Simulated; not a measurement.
# V_C(2) in SiC by PBEsol and r²SCAN

A C vacancy (V_C(2)) in SiC (P6₃mc), in a supercell of 108 atoms, run with PBEsol and with r²SCAN, both on r²SCAN geometries. Chemical potentials are those of the pure elements in each functional. For C this is the C-rich limit, where the defect costs the most; other conditions shift all charge states alike. Each panel has its own valence edge at zero. The table lists the levels that lie inside the gap in both.

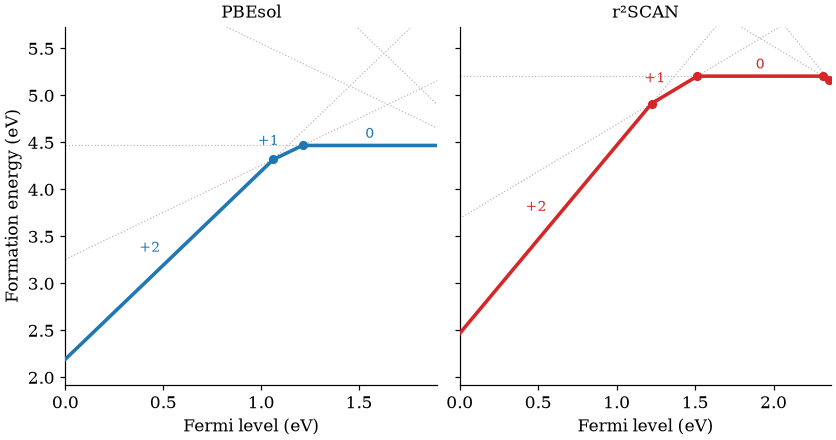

| level above the valence edge (eV) | PBEsol | r²SCAN |
| --- | --- | --- |
| ε(+2/+1) | 1.06 | 1.22 |
| ε(+1/0) | 1.21 | 1.51 |
| gap | 1.90 | 2.37 |

The gap opens from 1.90 eV in PBEsol to 2.37 eV in r²SCAN. Through the gap the lowest state goes +2 → +1 → 0 in PBEsol and +2 → +1 → 0 → −1 → −2 in r²SCAN. Of the levels inside both gaps, counted from each one's valence edge, ε(+1/0) moves the most, up by 0.30 eV. Under these conditions the neutral defect costs 4.47 eV in PBEsol and 5.20 eV in r²SCAN. Charge states from +2 to −2 were run. Levels within about 0.2 eV of a band edge can't be told from shallow ones in a cell of 108 atoms. Dotted lines continue the other charge states.

Values given without a source come from calculations.

Measured cost of this study's runs, whether or not they are used above, all on 8 threads of Arm Neoverse N1, shared host:

| run | level | formula | atoms | charge | k-mesh | cutoff | runs | wall time |
| --- | --- | --- | --- | --- | --- | --- | --- | --- |
| relaxation of atoms | r2SCAN | Si54C53 | 107 | -2 to +2 | 1×1×1 | 500 eV | 3 | 3.7 to 5.5 min each |
| relaxation of atoms | r2SCAN, spin-polarised | Si54C53 | 107 | -2 to +2 | 1×1×1 | 500 eV | 5 | 8 to 26 min each |
| relaxation of atoms and bands | r2SCAN | SiC | 12 | 0 | 3×3×1 | 500 eV | 1 | 60 s |
| SCF, from a saved state | r2SCAN | Si54C53 | 107 | -2 to +2 | 2×2×2 | 500 eV | 9 | 2.4 to 3.5 min each |
| SCF and fields at the nuclei, from a saved state | r2SCAN, spin-polarised | Si54C53 | 107 | -2 to +2 | 2×2×2 | 500 eV | 5 | 7.6 to 11 min each |
| SCF and bands | r2SCAN | SiC | 12 | 0 | 6×6×2 | 500 eV | 1 | 60 s |
| place-levels (post-processing) | r2SCAN | Si54C53 | 107 | 0 | – | – | 1 | 1.9 s |
| SCF | PBEsol | Si54C53 | 107 | -2 to +2 | 2×2×2 | 420 eV | 3 | 2.1 to 2.3 min each |
| SCF and fields at the nuclei | PBEsol, spin-polarised | Si54C53 | 107 | -2 to +2 | 2×2×2 | 420 eV | 5 | 5 to 5.8 min each |
| SCF | PBEsol | SiC | 108 | 0 | 2×2×2 | 420 eV | 1 | 89 s |
| SCF and bands | PBEsol | SiC | 12 | 0 | 10×10×2 | 420 eV | 1 | 41 s |
| place-levels (post-processing) | PBEsol | Si54C53 | 107 | 0 | – | – | 1 | 1.1 s |

Each time is that of one step. Some steps read the files of earlier runs, which need not all be listed here.
